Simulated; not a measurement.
# Geometry relaxation, with input and output: C3H5Si (charge +1)

C3H5Si, charge +1, computed with RKS PBE-D4/def2-SVP.

Figures and captions count atoms from 1; the log counts them from 0 in places.

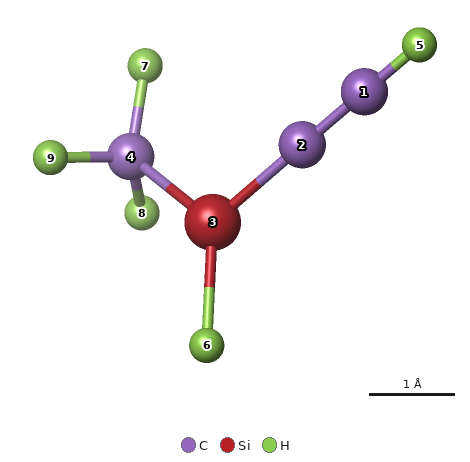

Fig. 1: The structure as given in the input (ball-and-stick view, seen at a tilt; atoms are numbered from 1 in the order of the input).

## Summary

- outcome: converged
- total energy: −11047.1255 eV
- mean-field energy: −11046.9813 eV
- dispersion energy: −0.1443 eV
- SCF solution under orbital rotations: stable
- largest force (length of the vector) at the end: 0.020 eV/Å
- hardware: 2 CPU threads, shared host
- wall time: 7.5 s (CPU time 13 s)
- peak memory: 0.14 GiB

## Input file
```yaml
crystal:
  periodic: [false, false, false]
  atoms:
    - {symbol: C, position_ang: [0.117109, 1.274255, -1.733140]}
    - {symbol: C, position_ang: [0.323628, 0.817923, -0.846661]}
    - {symbol: Si, position_ang: [0.633714, 0.164439, 0.439081]}
    - {symbol: C, position_ang: [-0.564214, -0.953138, 0.780802]}
    - {symbol: H, position_ang: [-0.064838, 1.678983, -2.518069]}
    - {symbol: H, position_ang: [1.934234, 0.571872, 1.244794]}
    - {symbol: H, position_ang: [-1.466064, -1.176918, 0.090803]}
    - {symbol: H, position_ang: [0.047721, -1.859119, 0.828850]}
    - {symbol: H, position_ang: [-0.961290, -0.518298, 1.713540]}
basis:
  gaussian: {orbitals: def2-SVP}
total_charge: 1
hamiltonian: {xc: pbe, dispersion: d4}
relax: {f_tol: 0.03, max_steps: 250}
```

Run as:
```bash
dft run in.yaml --threads 2 --pin off --events-out ev --progress --plain --max-ram 4352MiB
```

## What the program printed
```
Functional definition: PBE
  name "PBE"
  cite "Perdew, Burke & Ernzerhof, Phys. Rev. Lett. 77, 3865 (1996) doi:10.1103/PhysRevLett.77.3865"
  parent pbe
  parameter kappa = 0.804
  parameter beta = 0.06672455060314922
  exchange = pbe_x(kappa = kappa, mu = beta*pi^2/3)
  correlation = pbe_c(beta = beta)
960 factors; their error is unknown
mean field evaluation 1: about -11017.5289 eV, gradient 9.2e1 eV
mean field evaluation 2: about -10967.4649 eV, gradient 1.5e2 eV
mean field evaluation 4: about -11037.2821 eV, gradient 2.9e1 eV
mean field evaluation 8: about -11039.5454 eV, gradient 7.1e-2 eV
mean field evaluation 16: about -11039.4921 eV, gradient 5.6e-5 eV
mean field -11039.49213485 eV, -405.6938531193 hartree, gradient 5.6e-5 eV, S^2 0.000000; 0 other end points of the search recorded, 0 dependent functions left out
the calculation of the forces begins
reference -11039.49216745 eV, -405.6938543171 hartree; 18, 18 occupied and 67, 67 virtual orbitals, 960 factors
relax step   1: F+E_penalty+E_count = -11039.65171625 eV  Δ(F+E_penalty+E_count) = +0.000e0 eV  max|allowed force component| = 2.369e1 eV/Å  Δτ_max = 0.0000 Å  (25 SCF iters, accepted)
these checks for a lower state are left out or cut short: starts, cluster_reference, orbital_swaps, neighbouring_geometries, increment
960 factors; their error is unknown
mean field -11044.49706505 eV, -405.8777809115 hartree, gradient 1.2e-5 eV, S^2 0.000000; 0 other end points of the search recorded, 0 dependent functions left out
the calculation of the forces begins
reference -11044.49709897 eV, -405.8777821583 hartree; 18, 18 occupied and 67, 67 virtual orbitals, 960 factors
relax step   2: F+E_penalty+E_count = -11044.65390147 eV  Δ(F+E_penalty+E_count) = -5.002e0 eV  max|allowed force component| = 6.779e0 eV/Å  Δτ_max = 0.1948 Å  (35 SCF iters, accepted)
these checks for a lower state are left out or cut short: starts, cluster_reference, orbital_swaps, neighbouring_geometries, increment
960 factors; their error is unknown
mean field -11046.31552917 eV, -405.9446082353 hartree, gradient 8.2e-6 eV, S^2 0.000000; 0 other end points of the search recorded, 0 dependent functions left out
the calculation of the forces begins
reference -11046.31556347 eV, -405.9446094960 hartree; 18, 18 occupied and 67, 67 virtual orbitals, 960 factors
relax step   3: F+E_penalty+E_count = -11046.46773875 eV  Δ(F+E_penalty+E_count) = -1.814e0 eV  max|allowed force component| = 1.942e0 eV/Å  Δτ_max = 0.1935 Å  (29 SCF iters, accepted)
these checks for a lower state are left out or cut short: starts, cluster_reference, orbital_swaps, neighbouring_geometries, increment
960 factors; their error is unknown
mean field evaluation 32: about -11046.8624 eV, gradient 1.0e1 eV
mean field -11046.92347727 eV, -405.9669499160 hartree, gradient 7.1e-6 eV, S^2 0.000000; 0 other end points of the search recorded, 0 dependent functions left out
the calculation of the forces begins
reference -11046.92351145 eV, -405.9669511720 hartree; 18, 18 occupied and 67, 67 virtual orbitals, 960 factors
relax step   4: F+E_penalty+E_count = -11047.07054563 eV  Δ(F+E_penalty+E_count) = -6.028e-1 eV  max|allowed force component| = 3.944e-1 eV/Å  Δτ_max = 0.1905 Å  (31 SCF iters, accepted)
these checks for a lower state are left out or cut short: starts, cluster_reference, orbital_swaps, neighbouring_geometries, increment
960 factors; their error is unknown
mean field -11046.96862775 eV, -405.9686091656 hartree, gradient 1.4e-5 eV, S^2 0.000000; 0 other end points of the search recorded, 0 dependent functions left out
the calculation of the forces begins
reference -11046.96866179 eV, -405.9686104163 hartree; 18, 18 occupied and 67, 67 virtual orbitals, 960 factors
relax step   5: F+E_penalty+E_count = -11047.11377014 eV  Δ(F+E_penalty+E_count) = -4.322e-2 eV  max|allowed force component| = 2.459e-1 eV/Å  Δτ_max = 0.1254 Å  (28 SCF iters, accepted)
these checks for a lower state are left out or cut short: starts, cluster_reference, orbital_swaps, neighbouring_geometries, increment
960 factors; their error is unknown
mean field -11046.97581934 eV, -405.9688734515 hartree, gradient 2.6e-5 eV, S^2 0.000000; 0 other end points of the search recorded, 0 dependent functions left out
the calculation of the forces begins
reference -11046.97585345 eV, -405.9688747050 hartree; 18, 18 occupied and 67, 67 virtual orbitals, 960 factors
relax step   6: F+E_penalty+E_count = -11047.12068566 eV  Δ(F+E_penalty+E_count) = -6.916e-3 eV  max|allowed force component| = 1.800e-1 eV/Å  Δτ_max = 0.0656 Å  (28 SCF iters, accepted)
these checks for a lower state are left out or cut short: starts, cluster_reference, orbital_swaps, neighbouring_geometries, increment
960 factors; their error is unknown
mean field -11046.98018181 eV, -405.9690337695 hartree, gradient 2.7e-5 eV, S^2 0.000000; 0 other end points of the search recorded, 0 dependent functions left out
the calculation of the forces begins
reference -11046.98021592 eV, -405.9690350229 hartree; 18, 18 occupied and 67, 67 virtual orbitals, 960 factors
relax step   7: F+E_penalty+E_count = -11047.12461396 eV  Δ(F+E_penalty+E_count) = -3.928e-3 eV  max|allowed force component| = 4.859e-2 eV/Å  Δτ_max = 0.0570 Å  (28 SCF iters, accepted)
these checks for a lower state are left out or cut short: starts, cluster_reference, orbital_swaps, neighbouring_geometries, increment
960 factors; their error is unknown
mean field evaluation 64: about -11046.9812 eV, gradient 4.9e-4 eV
mean field -11046.98122267 eV, -405.9690720202 hartree, gradient 2.6e-5 eV, S^2 0.000000; 0 other end points of the search recorded, 0 dependent functions left out
the calculation of the forces begins
reference -11046.98125677 eV, -405.9690732736 hartree; 18, 18 occupied and 67, 67 virtual orbitals, 960 factors
relax step   8: F+E_penalty+E_count = -11047.12548932 eV  Δ(F+E_penalty+E_count) = -8.754e-4 eV  max|allowed force component| = 1.614e-2 eV/Å  Δτ_max = 0.0328 Å  (27 SCF iters, accepted)
```

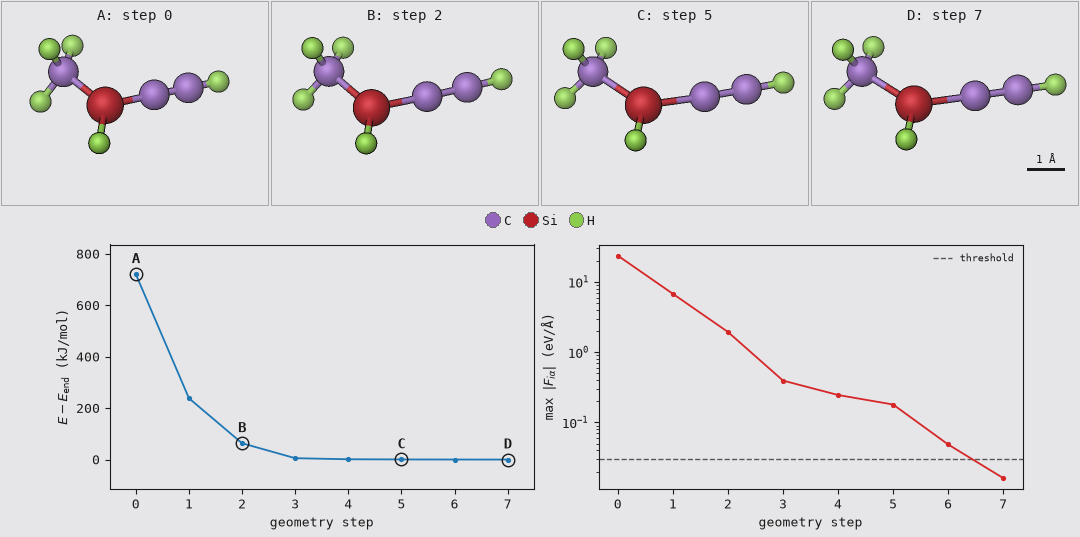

Fig. 2: Frames of the relaxation (ball-and-stick view, seen at a tilt) above the curves, on which the letters mark them (the first geometry is step 0 here and step 1 in the log).

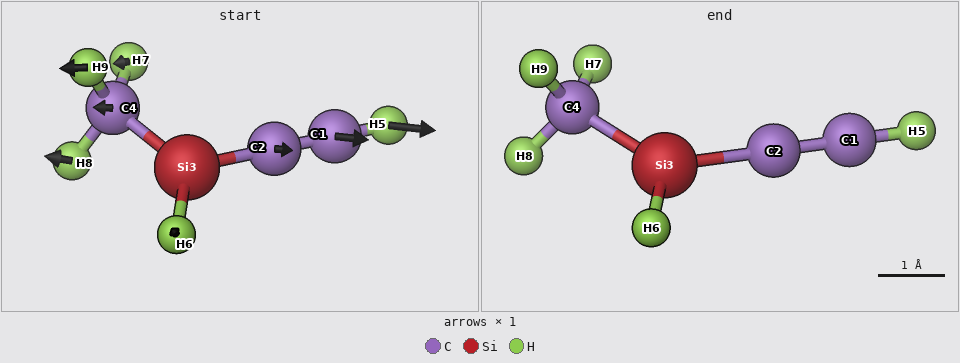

Fig. 3: Before (left) and after (right) the relaxation, at one scale (ball-and-stick view, seen at a tilt). The black arrows give the displacements, at true length. The energy falls by 721.1 kJ/mol in 7 geometry steps. Largest force component: 24 eV/Å at the start, 0.016 eV/Å at the end. H5 moves most after the best rigid fit: 0.74 Å. Largest moves by element: H 0.74 Å, C 0.53 Å, Si 0.06 Å. Among the contacts that change: C2–Si3 1.475 → 1.770 Å, C1–C2 1.018 → 1.235 Å, C1–H5 0.902 → 1.090 Å, Si3–C4 1.674 → 1.830 Å. Among the angles that change: C2–Si3–C4 108.9° → 122.5°, H8–C4–H9 119.4° → 105.9°, Si3–C4–H7 124.4° → 112.6°. (Atoms are counted from 1 in the order of the input.)

```
960 factors; their error is unknown
mean field -11046.98122267 eV, -405.9690720202 hartree, gradient 2.5e-5 eV, S^2 0.000000; 1 other end points of the search recorded, 0 dependent functions left out
the calculation of the forces begins
reference -11046.98125677 eV, -405.9690732736 hartree; 18, 18 occupied and 67, 67 virtual orbitals, 960 factors
Total energy: -11047.12552343 eV, -405.9743749753 hartree
Atom 0 at     0.201469     1.611783    -2.137540 Å, force     0.003039    -0.000631     0.004033 eV/Å
Atom 1 at     0.365441     1.004793    -1.074767 Å, force    -0.009999     0.002642    -0.014939 eV/Å
Atom 2 at     0.592493     0.130074     0.446976 Å, force     0.016144     0.006175     0.009243 eV/Å
Atom 3 at    -0.584251    -1.141473     1.034817 Å, force    -0.008777    -0.012287     0.008179 eV/Å
Atom 4 at     0.056772     2.147491    -3.075409 Å, force     0.004857     0.000110     0.005015 eV/Å
Atom 5 at     1.803229     0.482747     1.241912 Å, force    -0.012907    -0.002110    -0.010896 eV/Å
Atom 6 at    -1.423458    -1.301003     0.331158 Å, force     0.003919     0.004571    -0.001963 eV/Å
Atom 7 at    -0.035396    -2.097044     1.199965 Å, force     0.002305     0.000184     0.000192 eV/Å
Atom 8 at    -0.976298    -0.837369     2.032888 Å, force     0.001418     0.001346     0.001137 eV/Å
Dipole moment:     0.026505    -0.035120     0.081576 e Å
```

## Trajectory as extended XYZ (Å, eV, eV/Å), 8 frames, from step=1 to step=8
```
9
Properties=species:S:1:pos:R:3:forces:R:3 step=1 energy=-11039.65172
C     0.1171    1.2743   -1.7331   -5.6666  12.0874 -23.6949
C     0.3236    0.8179   -0.8467    5.5490  -8.8195  18.8083
Si    0.6337    0.1644    0.4391    6.5754  -3.7051  12.4809
C    -0.5642   -0.9531    0.7808   -3.7156  -2.8091   0.4239
H    -0.0648    1.6790   -2.5181   -2.3961   5.2602 -10.2356
H     1.9342    0.5719    1.2448   -1.2415  -0.6141  -0.4393
H    -1.4661   -1.1769    0.0908    1.3768   0.6854   0.5436
H     0.0477   -1.8591    0.8288   -0.2222  -1.1239   1.1155
H    -0.9613   -0.5183    1.7135   -0.2593  -0.9612   0.9977
9
Properties=species:S:1:pos:R:3:forces:R:3 step=2 energy=-11044.65390
C     0.1035    1.3395   -1.8428    0.4585  -0.9821   1.9215
C     0.3595    0.8112   -0.7982   -0.4304   4.0454  -6.3550
Si    0.6828    0.1274    0.5463    3.6633  -1.9473   6.7794
C    -0.5819   -0.9894    0.8158   -2.2564  -1.8806   0.4580
H    -0.1041    1.7664   -2.6877   -1.3913   2.7428  -5.4905
H     1.9282    0.5566    1.2606   -0.2496  -0.4137   0.3373
H    -1.4441   -1.1628    0.0949    1.0147   0.5607   0.3124
H     0.0324   -1.8966    0.8641   -0.3925  -1.1270   1.0452
H    -0.9763   -0.5525    1.7470   -0.4163  -0.9982   0.9917
9
Properties=species:S:1:pos:R:3:forces:R:3 step=3 energy=-11046.46774
C     0.1116    1.4121   -1.9399   -0.0546   0.1063  -0.2147
C     0.3873    0.8865   -0.8783    0.3284   1.5774  -1.9425
Si    0.7170    0.1377    0.5671    0.7160  -0.6342   1.6911
C    -0.5846   -1.0306    0.8730   -0.4546  -0.8094   0.6907
H    -0.1339    1.8592   -2.8548   -0.4169   0.7327  -1.5149
H     1.9364    0.5247    1.3162    0.0108  -0.1887   0.2879
H    -1.3967   -1.1386    0.1119    0.5135   0.3174   0.1009
H    -0.0255   -1.9853    0.9718   -0.4441  -0.4134   0.5612
H    -1.0115   -0.6658    1.8330   -0.1984  -0.6880   0.3403
9
Properties=species:S:1:pos:R:3:forces:R:3 step=4 energy=-11047.07055
C     0.1439    1.5183   -2.0590   -0.1026   0.1167  -0.2812
C     0.4192    0.9846   -0.9875    0.2400   0.2370  -0.0886
Si    0.7021    0.1550    0.5230   -0.2095  -0.3810   0.3377
C    -0.5722   -1.0850    0.9643    0.1797  -0.1688   0.3944
H    -0.1206    1.9726   -3.0036   -0.0340   0.1657  -0.2770
H     1.9059    0.4908    1.3324   -0.0066  -0.0162   0.0136
H    -1.3415   -1.1399    0.1703    0.0051  -0.0138   0.0260
H    -0.0950   -2.0856    1.1181   -0.1078   0.1298  -0.0079
H    -1.0418   -0.8109    1.9420    0.0357  -0.0695  -0.1170
9
Properties=species:S:1:pos:R:3:forces:R:3 step=5 energy=-11047.11377
C     0.1733    1.5715   -2.1075    0.0276  -0.1061   0.1849
C     0.4115    1.0095   -1.0312   -0.0724   0.1170  -0.2459
Si    0.6437    0.1377    0.4904    0.1478   0.0632   0.0566
C    -0.5742   -1.1211    1.0153   -0.0127   0.0314  -0.0632
H    -0.0474    2.0595   -3.0568    0.0410   0.0211   0.0129
H     1.8584    0.4886    1.2878   -0.0840  -0.0382  -0.0321
H    -1.3646   -1.2035    0.2463   -0.0846  -0.0747   0.0188
H    -0.0781   -2.1056    1.1626    0.0332  -0.0210   0.0223
H    -1.0225   -0.8368    1.9931    0.0043   0.0073   0.0458
9
Properties=species:S:1:pos:R:3:forces:R:3 step=6 energy=-11047.12069
C     0.1832    1.5854   -2.1170   -0.0143   0.0408  -0.0753
C     0.3986    1.0103   -1.0469    0.0152  -0.0337   0.0641
Si    0.6298    0.1367    0.4753   -0.0745   0.0137  -0.0959
C    -0.5805   -1.1244    1.0137    0.1044  -0.0497   0.1800
H    -0.0110    2.0904   -3.0625    0.0204   0.0172  -0.0029
H     1.8353    0.4817    1.2740    0.0346  -0.0025   0.0401
H    -1.3953   -1.2498    0.2812   -0.0939  -0.0118  -0.0855
H    -0.0591   -2.0964    1.1769   -0.0053   0.0261  -0.0044
H    -1.0010   -0.8340    2.0051    0.0133  -0.0002  -0.0203
9
Properties=species:S:1:pos:R:3:forces:R:3 step=7 energy=-11047.12461
C     0.1934    1.6028   -2.1322    0.0124   0.0051   0.0061
C     0.3799    1.0094   -1.0656   -0.0128  -0.0033  -0.0086
Si    0.6056    0.1334    0.4554   -0.0260  -0.0294   0.0120
C    -0.5833   -1.1364    1.0280    0.0486   0.0308   0.0064
H     0.0308    2.1277   -3.0728    0.0054   0.0083  -0.0066
H     1.8122    0.4760    1.2588    0.0054   0.0105  -0.0085
H    -1.4136   -1.2835    0.3128   -0.0281  -0.0110  -0.0136
H    -0.0416   -2.0955    1.1929    0.0030  -0.0114   0.0015
H    -0.9834   -0.8340    2.0229   -0.0080   0.0005   0.0113
9
Properties=species:S:1:pos:R:3:forces:R:3 step=8 energy=-11047.12549
C     0.2015    1.6118   -2.1375    0.0030  -0.0006   0.0040
C     0.3654    1.0048   -1.0748   -0.0100   0.0026  -0.0149
Si    0.5925    0.1301    0.4470    0.0161   0.0062   0.0092
C    -0.5843   -1.1415    1.0348   -0.0088  -0.0123   0.0082
H     0.0568    2.1475   -3.0754    0.0049   0.0001   0.0050
H     1.8032    0.4827    1.2419   -0.0129  -0.0021  -0.0109
H    -1.4235   -1.3010    0.3312    0.0039   0.0046  -0.0020
H    -0.0354   -2.0970    1.2000    0.0023   0.0002   0.0002
H    -0.9763   -0.8374    2.0329    0.0014   0.0013   0.0011
```

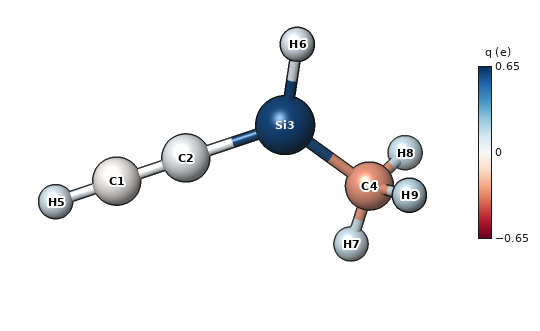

Fig. 4: Mulliken charges, as the colour of each atom (ball-and-stick view, seen at a tilt; atoms are numbered from 1 in the order of the input). By element: C −0.30 to +0.04, Si +0.62 and H +0.08 to +0.16 e.

Hardware: 2 threads of Intel Xeon at 2.3 GHz. The machine was shared, and the program was a development build.
